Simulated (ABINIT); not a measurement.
# Quasiparticle gap of TlBr (Pm-3m) in ABINIT, part 2 of 3

How does a plane-wave GW calculation on TlBr (Pm-3m) run from the first input to the gap?

ABINIT 10.8.3; PBE and many-body steps on it, plane waves. Known limits of the many-body steps: not at the basis limit; screening head approximate; coarse k mesh.

So far. Step 2 (Ground state): The gap is indirect, with the least direct gap 0.40 eV higher.

### Step 3. Bands along the symmetry lines

Level of this step: DFT, PBE with spin-orbit coupling, plane waves, norm-conserving pseudopotentials (ABINIT).

Levels along a band path, at the cheap level, show where the edges lie and whether the meshes to come will hold them.

The input, run.abi:

```
acell 3*1.0 Angstrom
rprim 
  3.980000000000 0.000000000000 0.000000000000
  0.000000000000 3.980000000000 0.000000000000
  0.000000000000 0.000000000000 3.980000000000
ntypat 2
znucl 81 35
natom 2
typat 1 2
xred 
  0.000000000000 0.000000000000 0.000000000000
  0.500000000000 0.500000000000 0.500000000000
pp_dirpath "pseudos"
pseudos "Tl.upf, Br.upf"
ecut 34
nspinor 2
iscf -2
irdden 1
kptopt 0
nkpt 26
kpt 
  0.00000000 0.00000000 0.00000000
  0.00000000 0.12500000 0.00000000
  0.00000000 0.25000000 0.00000000
  0.00000000 0.37500000 0.00000000
  0.00000000 0.50000000 0.00000000
  0.12500000 0.50000000 0.00000000
  0.25000000 0.50000000 0.00000000
  0.37500000 0.50000000 0.00000000
  0.50000000 0.50000000 0.00000000
  0.37500000 0.37500000 0.00000000
  0.25000000 0.25000000 0.00000000
  0.12500000 0.12500000 0.00000000
  0.00000000 0.00000000 0.00000000
  0.12500000 0.12500000 0.12500000
  0.25000000 0.25000000 0.25000000
  0.37500000 0.37500000 0.37500000
  0.50000000 0.50000000 0.50000000
  0.37500000 0.50000000 0.37500000
  0.25000000 0.50000000 0.25000000
  0.12500000 0.50000000 0.12500000
  0.00000000 0.50000000 0.00000000
  0.50000000 0.50000000 0.50000000
  0.50000000 0.50000000 0.37500000
  0.50000000 0.50000000 0.25000000
  0.50000000 0.50000000 0.12500000
  0.50000000 0.50000000 0.00000000
istwfk *1
nband 54
nbdbuf 6
tolwfr 1e-08
nstep 40
prtwf 0
prtvol 0
indata_prefix "in"
outdata_prefix "out"
tmpdata_prefix "tmp"
```

The run is started by

```console
> OMP_NUM_THREADS=1 mpirun -n 8 abinit run.abi > log
```

Numbers of over 12 decimals in the logs are rounded to 6 here.

Log:

```text
.Version 10.8.3 of ABINIT. v10.8.2 released Aug 2026.

 Symmetries : space group Pm -3 m (#221); Bravais cP (primitive cubic)
[... echo of the input left out ...]
== DATASET  1 ==================================================================
-   mpi_nproc: 8, omp_nthreads: 1 (-1 if OMP is not activated)

--- !DatasetInfo
iteration_state: {dtset: 1, }
dimensions: {natom: 2, nkpt: 26, mband: 54, nsppol: 1, nspinor: 2, nspden: 1, mpw: 4068, }
cutoff_energies: {ecut:  34.0, pawecutdg:  -1.0, }
electrons: {nelect:   3.80000000E+01, charge:   0.00000000E+00, occopt:   1.00000000E+00, tsmear:   1.00000000E-02, }

 Real(R)+Recip(G) space primitive vectors, cartesian coordinates (Bohr,Bohr^-1):
 R(1)=  7.5211100  0.0000000  0.0000000  G(1)=  0.1329591  0.0000000  0.0000000
 R(2)=  0.0000000  7.5211100  0.0000000  G(2)=  0.0000000  0.1329591  0.0000000
 R(3)=  0.0000000  0.0000000  7.5211100  G(3)=  0.0000000  0.0000000  0.1329591
 Unit cell volume ucvol=  4.2544735E+02 bohr^3
 Angles (23,13,12)=  9.00000000E+01  9.00000000E+01  9.00000000E+01 degrees

 getcut: wavevector=  0.0000  0.0000  0.0000  ngfft=  40  40  40
         ecut(hartree)=     34.000   => boxcut(ratio)=   2.02616

--- Pseudopotential description ------------------------------------------------
- Tl Generated using ONCVPSP code by D. R. Hamann
- 81.00000  21.00000  180507                  znucl, zion, pspdat
12 -101130 2 -1 2130                          pspcod,pspxc,lmax,lloc,mmax
     nproj     2     4     4     0
     spin-orbit psp
        nprojso     4     4     0
  pspatm : epsatm=   25.89585144
         --- l  ekb(1:nproj) -->
             0    1.953713   16.513386
             1    7.636031    1.323770    0.007350    0.002786
             2    3.910244    0.556719    0.001370    0.000086
  spin-orbit 1    1.448340   -0.382073    0.091366   -0.016378
  spin-orbit 2    0.176669   -0.062355    0.016968   -0.000612
 pspatm: atomic psp has been read  and splines computed

- Br Generated using ONCVPSP code by D. R. Hamann
- 35.00000  17.00000  180506                  znucl, zion, pspdat
12 -101130 2 -1 1110                          pspcod,pspxc,lmax,lloc,mmax
     nproj     2     3     2     0
     spin-orbit psp
        nprojso     4     3     0
  pspatm : epsatm=   32.01374315
         --- l  ekb(1:nproj) -->
             0    0.885446    8.479379
             1    5.494348    0.996687    0.011796
             2   -9.088878   -4.053638
  spin-orbit 1    0.454428   -0.253788    0.061449   -0.000653
  spin-orbit 2    0.018228    0.011893   -0.000059
 pspatm: atomic psp has been read  and splines computed

--------------------------------------------------------------------------------

================================================================================
 prteigrs : about to open file out_EIG
 Non-SCF case, kpt    1 (  0.00000  0.00000  0.00000), residuals and eigenvalues=
[...]
Non-SCF case, kpt    2 (  0.00000  0.12500  0.00000), residuals and eigenvalues=
[...]
Non-SCF case, kpt    3 (  0.00000  0.25000  0.00000), residuals and eigenvalues=
[...]
Non-SCF case, kpt   25 (  0.50000  0.50000  0.12500), residuals and eigenvalues=
[...]
Non-SCF case, kpt   26 (  0.50000  0.50000  0.00000), residuals and eigenvalues=
[...]
--- !ResultsGS
iteration_state: {dtset: 1, }
comment   : Summary of ground state results
lattice_vectors:
- [  7.5211100,   0.0000000,   0.0000000, ]
- [  0.0000000,   7.5211100,   0.0000000, ]
- [  0.0000000,   0.0000000,   7.5211100, ]
lattice_lengths: [   7.52111,    7.52111,    7.52111, ]
lattice_angles: [ 90.000,  90.000,  90.000, ] # degrees, (23, 13, 12)
lattice_volume:   4.2544735E+02
convergence: {deltae:  0.000E+00, res2:  0.000E+00, residm:  9.994E-09, diffor:  0.000E+00, }
etotal    :  -3.27298106E+02
entropy   :   0.00000000E+00
fermie    :   1.42286540E-01
cartesian_stress_tensor: null
pressure_GPa: null
xred      :
- [  0.0000E+00,   0.0000E+00,   0.0000E+00, Tl]
- [  5.0000E-01,   5.0000E-01,   5.0000E-01, Br]
cartesian_forces: null
force_length_stats: {min: null, max: null, mean: null, }

 Integrated electronic density in atomic spheres:
 ------------------------------------------------
 Atom  Sphere_radius  Integrated_density
    1        2.00000         17.32134534
    2        2.00000         14.18948829
================================================================================

 ----iterations are completed or convergence reached----

 Mean square residual over all n,k,spin=   52.387E-10; max=  99.943E-10
 reduced coordinates (array xred) for    2 atoms
       0.000000000000      0.000000000000      0.000000000000
       0.500000000000      0.500000000000      0.500000000000

 cartesian coordinates (angstrom) at end:
    1      0.000000     0.000000     0.000000
    2      1.990000     1.990000     1.990000
 length scales=  1.889726125908  1.889726125908  1.889726125908 bohr
              =  1.000000000000  1.000000000000  1.000000000000 angstroms
 prteigrs : about to open file out_EIG
 Eigenvalues (hartree) for nkpt=  26  k points:
 kpt#   1, nband= 54, wtk=  1.00000, kpt=  0.0000  0.0000  0.0000 (reduced coord)
[...]
kpt#   2, nband= 54, wtk=  1.00000, kpt=  0.0000  0.1250  0.0000 (reduced coord)
[...]
kpt#   3, nband= 54, wtk=  1.00000, kpt=  0.0000  0.2500  0.0000 (reduced coord)
[...]
kpt#  25, nband= 54, wtk=  1.00000, kpt=  0.5000  0.5000  0.1250 (reduced coord)
[...]
0.54501    0.54501    0.58137    0.58137    0.68099    0.68188
 kpt#  26, nband= 54, wtk=  1.00000, kpt=  0.5000  0.5000  0.0000 (reduced coord)
[...]
0.03016    0.03016    0.03323    0.03323    0.11403    0.11403    0.29612    0.29612
   0.32978    0.32978    0.41460    0.41460    0.42401    0.42401    0.52029    0.52029
   0.52795    0.52795    0.52911    0.52911    0.66710    0.66921

== END DATASET(S) ==============================================================
================================================================================

 -outvars: echo values of variables after computation  --------
            nband          54
             nkpt          26
          spgroup         221
 [... the other variables as echoed above ...]

 Calculation completed.
```

Run time: 67 s. Hardware: 8 MPI ranks of Arm Neoverse N1, shared host; peak memory 0.69 GiB.

This step gave:

```yaml
gap: 1.240 eV
k_of_the_valence_top: 0, 0.5, 0
k_of_the_conduction_bottom: 0.5, 0.5, 0.5
least_direct_gap: 1.642 eV
```

The gap is 1.240 eV, as in the run before at this level.

Electronic bands along the path, in eV, zero at the top of the highest filled band:

```tsv
point	band 35	band 36	band 37	band 38	band 39	band 40	band 41	band 42
Γ	-1.18	-1.18	-1.18	-1.18	5.63	5.63	6.99	6.99
X	-0.68	-0.68	0.00	0.00	1.64	1.64	5.14	5.14
M	-2.97	-2.97	-0.77	-0.77	4.19	4.19	5.10	5.10
Γ	-1.18	-1.18	-1.18	-1.18	5.63	5.63	6.99	6.99
R	-1.85	-1.85	-1.85	-1.85	1.24	1.24	2.43	2.43
X	-0.68	-0.68	0.00	0.00	1.64	1.64	5.14	5.14
jump to R	-1.85	-1.85	-1.85	-1.85	1.24	1.24	2.43	2.43
M	-2.97	-2.97	-0.77	-0.77	4.19	4.19	5.10	5.10
```

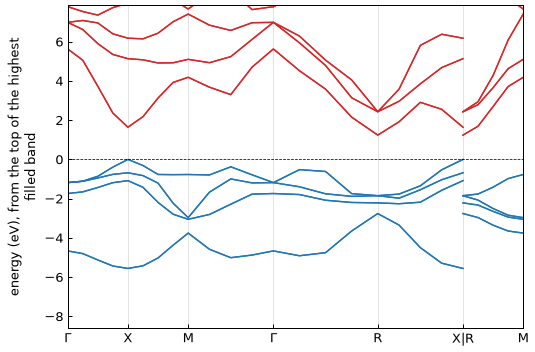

Electronic bands along the path; lines of filled and empty bands in two colours.

### Step 4. Empty states on the mesh, 4×4×4 mesh, 310 bands

The sums over transitions need many empty states on a uniform mesh; this step solves for them.

The input, run.abi:

```
acell 3*1.0 Angstrom
rprim 
  3.980000000000 0.000000000000 0.000000000000
  0.000000000000 3.980000000000 0.000000000000
  0.000000000000 0.000000000000 3.980000000000
ntypat 2
znucl 81 35
natom 2
typat 1 2
xred 
  0.000000000000 0.000000000000 0.000000000000
  0.500000000000 0.500000000000 0.500000000000
pp_dirpath "pseudos"
pseudos "Tl.upf, Br.upf"
ecut 34
nspinor 2
ngkpt 4 4 4
nshiftk 1
shiftk 0 0 0
kptopt 1
chksymbreak 0
iscf -2
irdden 1
istwfk *1
nband 310
nbdbuf 28
tolwfr 1e-09
nstep 60
prtvol 0
indata_prefix "in"
outdata_prefix "out"
tmpdata_prefix "tmp"
```

Log:

```text
.Version 10.8.3 of ABINIT. v10.8.2 released Aug 2026.

 Symmetries : space group Pm -3 m (#221); Bravais cP (primitive cubic)
[... echo of the input left out ...]
== DATASET  1 ==================================================================
-   mpi_nproc: 8, omp_nthreads: 1 (-1 if OMP is not activated)
-    --> not optimal distribution: autoparal keyword recommended in input file <--

--- !DatasetInfo
iteration_state: {dtset: 1, }
dimensions: {natom: 2, nkpt: 10, mband: 310, nsppol: 1, nspinor: 2, nspden: 1, mpw: 4068, }
cutoff_energies: {ecut:  34.0, pawecutdg:  -1.0, }
electrons: {nelect:   3.80000000E+01, charge:   0.00000000E+00, occopt:   1.00000000E+00, tsmear:   1.00000000E-02, }

 Real(R)+Recip(G) space primitive vectors, cartesian coordinates (Bohr,Bohr^-1):
 R(1)=  7.5211100  0.0000000  0.0000000  G(1)=  0.1329591  0.0000000  0.0000000
 R(2)=  0.0000000  7.5211100  0.0000000  G(2)=  0.0000000  0.1329591  0.0000000
 R(3)=  0.0000000  0.0000000  7.5211100  G(3)=  0.0000000  0.0000000  0.1329591
 Unit cell volume ucvol=  4.2544735E+02 bohr^3
 Angles (23,13,12)=  9.00000000E+01  9.00000000E+01  9.00000000E+01 degrees

 getcut: wavevector=  0.0000  0.0000  0.0000  ngfft=  40  40  40
         ecut(hartree)=     34.000   => boxcut(ratio)=   2.02616

--- Pseudopotential description ------------------------------------------------
- Tl Generated using ONCVPSP code by D. R. Hamann
- 81.00000  21.00000  180507                  znucl, zion, pspdat
12 -101130 2 -1 2130                          pspcod,pspxc,lmax,lloc,mmax
     nproj     2     4     4     0
     spin-orbit psp
        nprojso     4     4     0
  pspatm : epsatm=   25.89585144
         --- l  ekb(1:nproj) -->
             0    1.953713   16.513386
             1    7.636031    1.323770    0.007350    0.002786
             2    3.910244    0.556719    0.001370    0.000086
  spin-orbit 1    1.448340   -0.382073    0.091366   -0.016378
  spin-orbit 2    0.176669   -0.062355    0.016968   -0.000612
 pspatm: atomic psp has been read  and splines computed

- Br Generated using ONCVPSP code by D. R. Hamann
- 35.00000  17.00000  180506                  znucl, zion, pspdat
12 -101130 2 -1 1110                          pspcod,pspxc,lmax,lloc,mmax
     nproj     2     3     2     0
     spin-orbit psp
        nprojso     4     3     0
  pspatm : epsatm=   32.01374315
         --- l  ekb(1:nproj) -->
             0    0.885446    8.479379
             1    5.494348    0.996687    0.011796
             2   -9.088878   -4.053638
  spin-orbit 1    0.454428   -0.253788    0.061449   -0.000653
  spin-orbit 2    0.018228    0.011893   -0.000059
 pspatm: atomic psp has been read  and splines computed

--------------------------------------------------------------------------------

================================================================================
 prteigrs : about to open file out_EIG
 Non-SCF case, kpt    1 (  0.00000  0.00000  0.00000), residuals and eigenvalues=
  3.53E-10  7.60E-10  5.91E-10  6.67E-10  3.73E-10  6.07E-10  6.35E-10  8.68E-10
  1.95E-10  2.64E-10  1.66E-10  2.15E-10  1.74E-10  3.10E-10  2.12E-10  2.48E-10
  1.87E-10  2.20E-10  7.51E-11  7.66E-10  2.73E-10  3.44E-10  3.77E-10  4.66E-10
[...]
2.51E-04  4.02E-04  3.00E-04  4.90E-04  9.12E-04  1.11E-03
 -4.4552E+00 -4.4552E+00 -2.9942E+00 -2.9942E+00 -2.2515E+00 -2.2515E+00
 -2.2515E+00 -2.2515E+00 -2.0687E+00 -2.0687E+00 -2.0687E+00 -2.0687E+00
[...]
3.4630E+00  3.4636E+00  3.4644E+00  3.4663E+00  3.4674E+00  3.4690E+00
  3.4709E+00  3.4715E+00  3.4742E+00  3.4761E+00
 prteigrs : prtvol=0 or 1, do not print more k-points.

--- !ResultsGS
iteration_state: {dtset: 1, }
comment   : Summary of ground state results
lattice_vectors:
- [  7.5211100,   0.0000000,   0.0000000, ]
- [  0.0000000,   7.5211100,   0.0000000, ]
- [  0.0000000,   0.0000000,   7.5211100, ]
lattice_lengths: [   7.52111,    7.52111,    7.52111, ]
lattice_angles: [ 90.000,  90.000,  90.000, ] # degrees, (23, 13, 12)
lattice_volume:   4.2544735E+02
convergence: {deltae:  0.000E+00, res2:  0.000E+00, residm:  9.988E-10, diffor:  0.000E+00, }
etotal    :  -3.27298106E+02
entropy   :   0.00000000E+00
fermie    :   1.42286540E-01
cartesian_stress_tensor: null
pressure_GPa: null
xred      :
- [  0.0000E+00,   0.0000E+00,   0.0000E+00, Tl]
- [  5.0000E-01,   5.0000E-01,   5.0000E-01, Br]
cartesian_forces: null
force_length_stats: {min: null, max: null, mean: null, }

 Integrated electronic density in atomic spheres:
 ------------------------------------------------
 Atom  Sphere_radius  Integrated_density
    1        2.00000         17.32134534
    2        2.00000         14.18948829
================================================================================

 ----iterations are completed or convergence reached----

 Mean square residual over all n,k,spin=   40.954E-11; max=  99.880E-11
 reduced coordinates (array xred) for    2 atoms
       0.000000000000      0.000000000000      0.000000000000
       0.500000000000      0.500000000000      0.500000000000

 cartesian coordinates (angstrom) at end:
    1      0.000000     0.000000     0.000000
    2      1.990000     1.990000     1.990000
 length scales=  1.889726125908  1.889726125908  1.889726125908 bohr
              =  1.000000000000  1.000000000000  1.000000000000 angstroms
 prteigrs : about to open file out_EIG
 Eigenvalues (hartree) for nkpt=  10  k points:
 kpt#   1, nband=310, wtk=  0.01563, kpt=  0.0000  0.0000  0.0000 (reduced coord)
[...]
3.25176    3.25176    3.26503    3.26503    3.31400    3.31400    3.43474    3.43493
   3.43518    3.43563    3.43867    3.43944    3.46301    3.46364    3.46435    3.46635
   3.46744    3.46904    3.47092    3.47155    3.47421    3.47605
 prteigrs : prtvol=0 or 1, do not print more k-points.

== END DATASET(S) ==============================================================
================================================================================

 -outvars: echo values of variables after computation  --------
            nband         310
             nkpt          10
          spgroup         221
 [... the other variables as echoed above ...]

 Calculation completed.
```

It took 8.2 min on 8 MPI ranks; peak memory 0.98 GiB.

Numbers from this step:

```yaml
gap: 1.240 eV
k_of_the_valence_top: 0.5, 0, 0
k_of_the_conduction_bottom: 0.5, 0.5, 0.5
least_direct_gap: 1.642 eV
k_points_computed: 10
lowest_point_of_the_top_converged_band_above_the_valence_top: 79.6918 eV
```

On this mesh the gap is 1.240 eV.

### Step 5. Screening, 4×4×4 mesh, 282 bands, screening to 149.7 eV

The RPA dielectric matrix is built and inverted for each q.

This step: RPA screening on PBE with spin-orbit coupling, plane waves, norm-conserving pseudopotentials.

run.abi: that of step 4 with these lines changed.

```diff
@@ -21,10 +21,11 @@
 chksymbreak 0
-iscf -2
-irdden 1
 istwfk *1
-nband 310
-nbdbuf 28
-tolwfr 1e-09
-nstep 60
-prtvol 0
+occopt 1
+irdwfk 1
+optdriver 3
+nband 282
+ecuteps 5.5
+inclvkb 0
+awtr 1
+symchi 1
 indata_prefix "in"
```

Log:

```text
.Version 10.8.3 of ABINIT. v10.8.2 released Aug 2026.

 Symmetries : space group Pm -3 m (#221); Bravais cP (primitive cubic)
[... echo of the input left out ...]
== DATASET  1 ==================================================================
-   mpi_nproc: 8, omp_nthreads: 1 (-1 if OMP is not activated)

--- !DatasetInfo
iteration_state: {dtset: 1, }
dimensions: {natom: 2, nkpt: 10, mband: 282, nsppol: 1, nspinor: 2, nspden: 1, mpw: 4068, }
cutoff_energies: {ecut:  34.0, pawecutdg:  -1.0, }
electrons: {nelect:   3.80000000E+01, charge:   0.00000000E+00, occopt:   1.00000000E+00, tsmear:   1.00000000E-02, }

 SCREENING: Calculation of the susceptibility and dielectric matrices

 Based on a program developped by R.W. Godby, V. Olevano, G. Onida, and L. Reining.
 Incorporated in ABINIT by V. Olevano, G.-M. Rignanese, and M. Torrent.
.Using double precision arithmetic ; gwpc =  8

[... cell and pseudopotentials left out ...]
--------------------------------------------------------------------------------

 ==== K-mesh for the wavefunctions ====
 Number of points in the irreducible wedge :    10
[... list of points left out ...]
 Together with 48 symmetry operations and time-reversal symmetry
 yields    64 points in the full Brillouin Zone.

 ==== Q-mesh for the screening function ====
 Number of points in the irreducible wedge :    10
[... list of points left out ...]
 Together with 48 symmetry operations and time-reversal symmetry
 yields    64 points in the full Brillouin Zone.

 setmesh: FFT mesh size selected  =    27x   27x   27
          total number of points  =        19683

 vcoul_init : cutoff-mode = AUXILIARY_FUNCTION
 q-points for optical limit:   1
     1)      0.000010    0.000020    0.000030

- screening: taking advantage of time-reversal symmetry
- Maximum band index for partially occupied states nbvw = 38
- Remaining bands to be divided among processors   nbcw = 244
- Number of bands treated by each node ~30

 Number of electrons calculated from density =   38.0000; Expected =   38.0000
 average of density, n =  0.089318
 r_s =    1.3878
 omega_plasma =   28.8287 [eV]

 calculating chi0 at frequencies [eV] :
  1    0.000000E+00    0.000000E+00
  2    0.000000E+00    2.882866E+01

--------------------------------------------------------------------------------
  q-point number  1        q = ( 0.000000, 0.000000, 0.000000) [r.l.u.]
--------------------------------------------------------------------------------
[... chi0 elements left out ...]
 For q-point:  0.000010 0.000020 0.000030
  dielectric constant =   6.9850
  dielectric constant without local fields =   8.0424

  Average fulfillment of the sum rule on Im[epsilon] for q-point    1 :     68.60  [%]
[... wings left out ...]
  q-point number  2        q = ( 0.250000, 0.000000, 0.000000) [r.l.u.]
--------------------------------------------------------------------------------
[... chi0 elements left out ...]
  Average fulfillment of the sum rule on Im[epsilon] for q-point    2 :     84.04  [%]

 [... 8 further q-points ...]
```

Elapsed: 11 min, on 8 MPI ranks; peak memory 4.7 GiB.

This step gave:

```
ε∞ with local fields, on this mesh, along the program's q direction : 6.985
the same without local fields                                       : 8.042
plasma frequency                                                    : 28.83 eV
plane waves in the screening matrix                                 : 251
```

Local fields lower ε∞ by 13 %. On a Γ-centred mesh this coarse the value itself is usually too large, while a short band sum pulls it down.

(Part 2 of 3 ends here.)

[Paths, hosts, dates, memory and timing lines, banners, echoed tables and standing remarks are left out of the program output.]

[Logs are printed without paths, hosts, clocks, repeated set-up lines and the standing remarks that a program may print on its own settings, such as how far it seeks lower states.]

[Runs of the session that timed out or met a known fault of the program may be left out.]

[Hosts, paths, dates, database ids (printed as entryN), source tags and the programs' standing remarks are cut or masked in the printed files.]

[G0W0 gaps are taken among the corrected bands and points alone; a level outside them can change the order at an edge.]

[Where the unnamed code stands beside ABINIT at settings called matched, ABINIT's density can come from a denser mesh and the files from another edition; pairs whose starting gaps differed by over 0.03 eV were left out, so agreement reads better than it is.]
